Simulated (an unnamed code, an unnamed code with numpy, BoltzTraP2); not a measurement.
## How the level of theory moves the band edges of MgO (Periclase)

Wanted: gap, extrema and masses of MgO (Periclase) under several levels of theory at one cell.

Main program and level: unnamed code; DFT PBEsol, scalar-relativistic, plane waves, PAW, in the first sound run; inputs show where later runs differ.

Experimental background.

“Electronic structure of alkaline earth and post-transition metal oxides” (2009, arxiv:0908.1581) quotes from earlier work for MgO, rocksalt (bulk crystal): band gap (literature experimental gap) 7.83 eV [Literature value based on experiment; other listed experimental values range from 7.7 to …].

This is a report of a sequence of runs, with most program output left out.

The database entry behind the starting cell differs from later determinations by our own check (about 0.1 % long), so it need not match the best structure at ambient conditions.

**1. The structure**

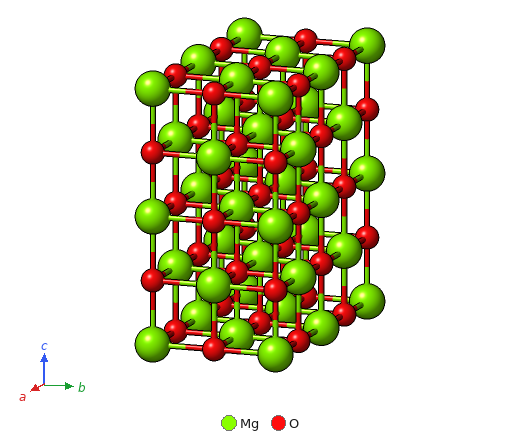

Start, viewed slightly off an axis; magnesium green, oxygen red. 2×1×2 cells are drawn. This picture shows the conventional cell, with its axes. Some periodic images of atoms are drawn too.

**2. Run at the given cell**

The cell keeps its given size, so that the results do not carry the functional's error in volume. Symmetry or small forces leave the ions in place.

Input file input.yaml:

```yaml
crystal:
  lattice:
    - [0.0, 2.1085, 2.1085]
    - [2.1085, 0.0, 2.1085]
    - [2.1085, 2.1085, 0.0]
  atoms:
    - { symbol: Mg, position: [0.0, 0.0, 0.0] }
    - { symbol: O, position: [0.5, 0.5, 0.5] }
kpoints:
  mp_grid: { grid: [10, 10, 10] }
hamiltonian:
  xc: pbesol
scf:
  occupations: { method: gaussian, width: 0.02 }
output:
  forces: true
  stress: true
  eigenvalues: true
  populations: true
  write_density: true
  write_potential: true
  elf: true
  volumetric_format: npy
```

Launch:

```bash
> dft run input.yaml --threads 4 --pin off --max-ram 9216MiB --backend cpu --events-out ev --progress --plain --runs-dir out
```

It took 0.42 s on 4 threads of Arm Neoverse V2, shared host; peak memory 0.26 GiB; 1.2 s of CPU time.

This step gave:

- free energy: -2475.8714 eV
- pressure: -0.3211 GPa
- energy per atom: -1237.9357 eV
- volume per atom: 9.374 Å³
- VBM k: 0, 0, 0
- CBM k: 0, 0, 0
- gap on the ground-state mesh: 4.600 eV
- direct gap on the ground-state mesh: 4.600 eV

At this level the gap is 4.60 eV on the k-mesh of the self-consistent run, which can miss the band edges.

**3. Effective masses**

The curvature is taken from levels at small steps around each extremum, in 13 directions and at two step lengths.

input.yaml, the sections that differ from step 2:

```yaml
scf:
  occupations: { method: gaussian, width: 0.01 }
  n_extra_bands: 8
output:
  eigenvalues: true
  eigenstates:
    kpoints:
      - [0.0, 0.0, 0.0]
      - [0.0, 0.002684626, 0.002684626]
      - [0.002684626, 0.0, 0.002684626]
      - [0.002684626, 0.002684626, 0.0]
      - [0.001898317, 0.001898317, 0.003796634]
      - [-0.001898317, 0.001898317, 0.0]
      - [0.001898317, 0.003796634, 0.001898317]
      - [-0.001898317, 0.0, 0.001898317]
      [... 98 more points cut here ...]
checkpoint:
  read: start.run
  write: ck
  compress: false
  write_wavefunctions: false
  write_every: 100000
# crystal, kpoints, hamiltonian: as in step 2
```

Elapsed: 0.66 s, on 4 threads; peak memory 0.25 GiB.

Numbers from this step:

```yaml
gap: 4.600 eV
least_direct_gap_at_the_extrema: 4.600 eV
```

Principal masses from central differences at 0.008 and 0.03 1/Å; none where several bands meet, where no mass tensor could be fitted or where the gap at the point is too small for a parabola. Band extrema:

```
      band  point  k1  k2  k3  valleys in the zone  degeneracy  E - E_VBM (eV)  direct gap there (eV)  m1 (m_e)  m2 (m_e)  m3 (m_e)  DOS mass of one valley (m_e)  conductivity mass (m_e)  non-parabolicity (1/eV)
conduction      Γ   0   0   0                    1           1             4.6                    4.6      0.34      0.34      0.34                          0.34                     0.34                        -
   valence      Γ   0   0   0                    1           3               0                    4.6         -         -         -                             -                        -                        -
```

The refined gap is 4.600 eV, within a few meV of the value on the ground-state mesh. The valence top is threefold here, which spin–orbit coupling would split.

**4. Ground state, BLYP**

This step: DFT BLYP, scalar-relativistic, plane waves, PAW (unnamed code).

input.yaml, the sections that differ from step 3:

```yaml
hamiltonian:
  xc: blyp
scf:
  occupations: { method: gaussian, width: 0.01 }
output:
  forces: true
  stress: true
  eigenvalues: true
  populations: true
  write_density: true
  write_potential: true
  elf: true
  volumetric_format: npy
# crystal, kpoints: as in step 3
# checkpoint: removed
```

Wall time 0.44 s (4 threads); peak memory 0.26 GiB; 1.2 s of CPU time.

Numbers from this step:

- free energy: -2499.4020 eV
- pressure: 6.281 GPa
- energy per atom: -1249.7010 eV
- gap on the ground-state mesh: 4.986 eV
- direct gap on the ground-state mesh: 4.986 eV

Against step 2 (now BLYP and smearing width 0.01 eV), the gap on the ground-state mesh goes from 4.60 to 4.99 eV.

**5. Effective masses, BLYP**

Against step 3, at the same geometry, the functional changes.

input.yaml, the sections that differ from step 4:

```yaml
scf:
  occupations: { method: gaussian, width: 0.01 }
  n_extra_bands: 8
output:
  eigenvalues: true
  eigenstates:
    kpoints:
      - [0.0, 0.0, 0.0]
      - [0.0, 0.002684626, 0.002684626]
      - [0.002684626, 0.0, 0.002684626]
      - [0.002684626, 0.002684626, 0.0]
      - [0.001898317, 0.001898317, 0.003796634]
      - [-0.001898317, 0.001898317, 0.0]
      - [0.001898317, 0.003796634, 0.001898317]
      - [-0.001898317, 0.0, 0.001898317]
      [... 98 more points cut here ...]
checkpoint:
  read: start.run
  write: ck
  compress: false
  write_wavefunctions: false
  write_every: 100000
# crystal, kpoints, hamiltonian: as in step 4
```

Total energies of two functionals don't compare.

Run time: 0.62 s. Hardware: 4 threads; peak memory 0.25 GiB.

Numbers from this step:

```
gap                             : 4.986 eV
least direct gap at the extrema : 4.986 eV
```

Principal masses from central differences at 0.008 and 0.03 1/Å; none where several bands meet, where no mass tensor could be fitted or where the gap at the point is too small for a parabola. Band extrema:

```
      band  point  k1  k2  k3  valleys in the zone  degeneracy  E - E_VBM (eV)  direct gap there (eV)  m1 (m_e)  m2 (m_e)  m3 (m_e)  DOS mass of one valley (m_e)  conductivity mass (m_e)  non-parabolicity (1/eV)
conduction      Γ   0   0   0                    1           1           4.986                  4.986     0.364     0.364     0.364                         0.364                    0.364                        -
   valence      Γ   0   0   0                    1           3               0                  4.986         -         -         -                             -                        -                        -
```

The gap goes from 4.60 eV at the first level to 4.99 eV.

**6. Self-consistent run, r2SCAN**

The same cell under r2SCAN, with the cutoff that its files recommend.

This step: DFT r2SCAN, scalar-relativistic, plane waves, PAW (unnamed code).

input.yaml, the sections that differ from step 5:

```yaml
hamiltonian:
  xc: r2scan
scf:
  occupations: { method: gaussian, width: 0.01 }
output:
  forces: true
  stress: true
  eigenvalues: true
  populations: true
# crystal, kpoints: as in step 5
# checkpoint: removed
```

Wall time 0.75 s (4 threads); peak memory 0.32 GiB.

Numbers from this step:

| Property | Result |
| --- | --- |
| free energy | -2498.3342 eV |
| pressure | -1.464 GPa |
| energy per atom | -1249.1671 eV |
| gap on the ground-state mesh | 5.593 eV |
| direct gap on the ground-state mesh | 5.593 eV |

For the gap on the ground-state mesh, step 4 gave 4.99 eV; this run, with r2SCAN and cutoff 500 eV, gives 5.59 eV.

**7. Effective masses, r2SCAN**

The geometry of step 5 again, with the functional and the cutoff changed.

input.yaml, the sections that differ from step 6:

```yaml
scf:
  occupations: { method: gaussian, width: 0.01 }
  n_extra_bands: 8
output:
  eigenvalues: true
  eigenstates:
    kpoints:
      - [0.0, 0.0, 0.0]
      - [0.0, 0.002684626, 0.002684626]
      - [0.002684626, 0.0, 0.002684626]
      - [0.002684626, 0.002684626, 0.0]
      - [0.001898317, 0.001898317, 0.003796634]
      - [-0.001898317, 0.001898317, 0.0]
      - [0.001898317, 0.003796634, 0.001898317]
      - [-0.001898317, 0.0, 0.001898317]
      [... 98 more points cut here ...]
checkpoint:
  read: start.run
  write: ck
  compress: false
  write_wavefunctions: false
  write_every: 100000
# crystal, kpoints, hamiltonian: as in step 6
```

The cutoff isn't typed and follows the default for these files.

The job ended after 1.1 s (4 threads; peak memory 0.29 GiB).

Numbers from this step:

```yaml
gap: 5.593 eV
least_direct_gap_at_the_extrema: 5.593 eV
```

Principal masses from central differences at 0.008 and 0.03 1/Å; none where several bands meet, where no mass tensor could be fitted or where the gap at the point is too small for a parabola. Band extrema:

```
      band  point  k1  k2  k3  valleys in the zone  degeneracy  E - E_VBM (eV)  direct gap there (eV)  m1 (m_e)  m2 (m_e)  m3 (m_e)  DOS mass of one valley (m_e)  conductivity mass (m_e)  non-parabolicity (1/eV)
conduction      Γ   0   0   0                    1           1           5.593                  5.593     0.362     0.362     0.362                         0.362                    0.362                        -
   valence      Γ   0   0   0                    1           3               0                  5.593         -         -         -                             -                        -                        -
```

The gap goes from 4.60 eV at the first level to 5.59 eV.

**8. Self-consistent run, PBE**

This step: DFT PBE, scalar-relativistic, plane waves, PAW (unnamed code).

input.yaml, the sections that differ from step 7:

```yaml
hamiltonian:
  xc: pbe
scf:
  occupations: { method: gaussian, width: 0.01 }
output:
  forces: true
  stress: true
  eigenvalues: true
  populations: true
# crystal, kpoints: as in step 7
# checkpoint: removed
```

The job ended after 0.37 s (4 threads; peak memory 0.26 GiB; 1 s of CPU time).

This step gave:

| Quantity | Value |
| --- | --- |
| free energy | -2494.1328 eV |
| pressure | 4.096 GPa |
| energy per atom | -1247.0664 eV |
| gap on the ground-state mesh | 4.709 eV |
| direct gap on the ground-state mesh | 4.709 eV |

Against step 6 (now PBE and cutoff 420 eV), the gap on the ground-state mesh goes from 5.59 to 4.71 eV.

**9. Curvature at the band edges, PBE**

Against step 7, at the same geometry, the functional and the cutoff change.

input.yaml, the sections that differ from step 8:

```yaml
scf:
  occupations: { method: gaussian, width: 0.01 }
  n_extra_bands: 8
output:
  eigenvalues: true
  eigenstates:
    kpoints:
      - [0.0, 0.0, 0.0]
      - [0.0, 0.002684626, 0.002684626]
      - [0.002684626, 0.0, 0.002684626]
      - [0.002684626, 0.002684626, 0.0]
      - [0.001898317, 0.001898317, 0.003796634]
      - [-0.001898317, 0.001898317, 0.0]
      - [0.001898317, 0.003796634, 0.001898317]
      - [-0.001898317, 0.0, 0.001898317]
      [... 98 more points cut here ...]
checkpoint:
  read: start.run
  write: ck
  compress: false
  write_wavefunctions: false
  write_every: 100000
# crystal, kpoints, hamiltonian: as in step 8
```

Run time: 0.63 s. Hardware: 4 threads; peak memory 0.24 GiB; 1.9 s of CPU time.

Numbers from this step:

- gap: 4.709 eV
- least direct gap at the extrema: 4.709 eV

Principal masses from central differences at 0.008 and 0.03 1/Å; none where several bands meet, where no mass tensor could be fitted or where the gap at the point is too small for a parabola. Band extrema:

```
      band  point  k1  k2  k3  valleys in the zone  degeneracy  E - E_VBM (eV)  direct gap there (eV)  m1 (m_e)  m2 (m_e)  m3 (m_e)  DOS mass of one valley (m_e)  conductivity mass (m_e)  non-parabolicity (1/eV)
conduction      Γ   0   0   0                    1           1           4.709                  4.709     0.345     0.345     0.345                         0.345                    0.345                        -
   valence      Γ   0   0   0                    1           3               0                  4.709         -         -         -                             -                        -                        -
```

The gap goes from 4.60 eV at the first level to 4.71 eV.

**10. Ground state, LDA**

The same cell under LDA, so that only the level of theory changes.

This step: DFT LDA, scalar-relativistic, plane waves, PAW (unnamed code).

input.yaml, the sections that differ from step 9:

```yaml
hamiltonian:
  xc: lda
scf:
  occupations: { method: gaussian, width: 0.01 }
output:
  forces: true
  stress: true
  eigenvalues: true
  populations: true
  write_density: true
  write_potential: true
  elf: true
  volumetric_format: npy
# crystal, kpoints: as in step 9
# checkpoint: removed
```

Elapsed: 0.4 s, on 4 threads; peak memory 0.26 GiB; 1.1 s of CPU time.

Numbers from this step:

```
free energy                         : -2460.0495 eV
pressure                            : -6.567 GPa
energy per atom                     : -1230.0247 eV
gap on the ground-state mesh        : 4.623 eV
direct gap on the ground-state mesh : 4.623 eV
```

Against step 4 (now LDA), the gap on the ground-state mesh goes from 4.99 to 4.62 eV.

**11. Curvature at the band edges, LDA**

The geometry of step 9 again, with the functional changed.

input.yaml, the sections that differ from step 10:

```yaml
scf:
  occupations: { method: gaussian, width: 0.01 }
  n_extra_bands: 8
output:
  eigenvalues: true
  eigenstates:
    kpoints:
      - [0.0, 0.0, 0.0]
      - [0.0, 0.002684626, 0.002684626]
      - [0.002684626, 0.0, 0.002684626]
      - [0.002684626, 0.002684626, 0.0]
      - [0.001898317, 0.001898317, 0.003796634]
      - [-0.001898317, 0.001898317, 0.0]
      - [0.001898317, 0.003796634, 0.001898317]
      - [-0.001898317, 0.0, 0.001898317]
      [... 98 more points cut here ...]
checkpoint:
  read: start.run
  write: ck
  compress: false
  write_wavefunctions: false
  write_every: 100000
# crystal, kpoints, hamiltonian: as in step 10
```

The job ended after 0.6 s (4 threads; peak memory 0.24 GiB).

This step gave:

```yaml
gap: 4.622 eV
least_direct_gap_at_the_extrema: 4.622 eV
```

Principal masses from central differences at 0.008 and 0.03 1/Å; none where several bands meet, where no mass tensor could be fitted or where the gap at the point is too small for a parabola. Band extrema:

```
      band  point  k1  k2  k3  valleys in the zone  degeneracy  E - E_VBM (eV)  direct gap there (eV)  m1 (m_e)  m2 (m_e)  m3 (m_e)  DOS mass of one valley (m_e)  conductivity mass (m_e)  non-parabolicity (1/eV)
conduction      Γ   0   0   0                    1           1           4.622                  4.622     0.346     0.346     0.346                         0.346                    0.346                        -
   valence      Γ   0   0   0                    1           3               0                  4.622         -         -         -                             -                        -                        -
```

The gap goes from 4.60 eV at the first level to 4.62 eV.

**12. The levels side by side**

This step: a comparison of the levels above (unnamed code with numpy post-processing).

Conductivity masses. Electrons: from the curvature at the edge. Holes: thermal values at 300 K, over all valleys and branches. CPU times add up the ground-state, band and mass runs of each level on shared hosts; where the first level's ground state is a relaxation, they do not compare like with like.

```
      level  gap (eV)  VBM  CBM  electron conductivity mass (mₑ)  hole conductivity mass (mₑ)  CPU (s)
PBEsol, PAW     4.600    Γ    Γ                             0.34                         2.25        8
  BLYP, PAW     4.986    Γ    Γ                            0.364                         2.33        8
r2SCAN, PAW     5.593    Γ    Γ                            0.362                         2.25       14
   PBE, PAW     4.709    Γ    Γ                            0.345                         2.29        8
   LDA, PAW     4.622    Γ    Γ                            0.346                         2.24        7
```

**13. Outcome**

| Property | Result |
| --- | --- |
| PBEsol, PAW | gap 4.60 eV, Γ to Γ, electron conductivity mass 0.34 mₑ |
| BLYP, PAW | gap 4.99 eV, Γ to Γ, electron conductivity mass 0.364 mₑ |
| r2SCAN, PAW | gap 5.59 eV, Γ to Γ, electron conductivity mass 0.362 mₑ |
| PBE, PAW | gap 4.71 eV, Γ to Γ, electron conductivity mass 0.345 mₑ |
| LDA, PAW | gap 4.62 eV, Γ to Γ, electron conductivity mass 0.346 mₑ |

**Reading.** The electron mass moves less than the gap (0.34 to 0.36 mₑ), so the choice among these levels matters little for it. At the common cell the levels leave pressures from -6.6 to 6.3 GPa; each relaxed on its own would give another gap. Every level here is semilocal, and such functionals tend to give gaps that are too small, so their spread is no measure of the error. All levels share one cell, so the differences come from the level of theory, with the cutoffs and files that go with it.

Comparison with the measured values:

| quantity | measured | PBEsol | BLYP | r2SCAN | PBE | LDA |
| --- | --- | --- | --- | --- | --- | --- |
| band gap (least gap) (eV) | 7.83 | 4.60 (-3.23 eV) | 4.99 (-2.84 eV) | 5.59 (-2.24 eV) | 4.71 (-3.12 eV) | 4.62 (-3.21 eV) |

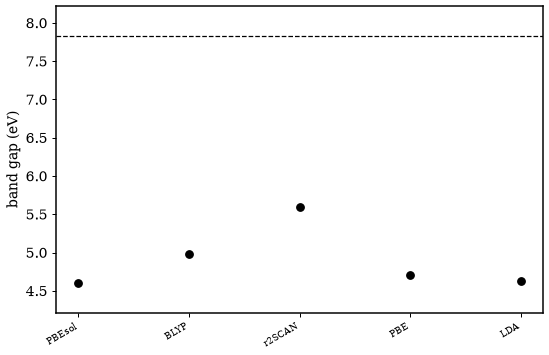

The band gap by level; the dashed line is the measured value.

Measured values from arxiv:0908.1581 (2009).

Verdict: For the band gap, of the levels listed nearest comes r2SCAN (-2.24 eV, a clear miss) and farthest PBEsol (-3.23 eV, a clear miss). Local and semilocal functionals usually give gaps below the measured ones. Zero-point and thermal motion shift the measured gap. No cell relaxation is part of this session.

[Launcher and loader lines and one remark on files are left out of these logs.]

[Logs are printed without paths, hosts, clocks, repeated set-up lines and the standing remarks that a program may print on its own settings, such as how far it seeks lower states.]

[Hosts, paths, dates, database ids (printed as entryN), source tags and the programs' standing remarks are cut or masked in the printed files.]
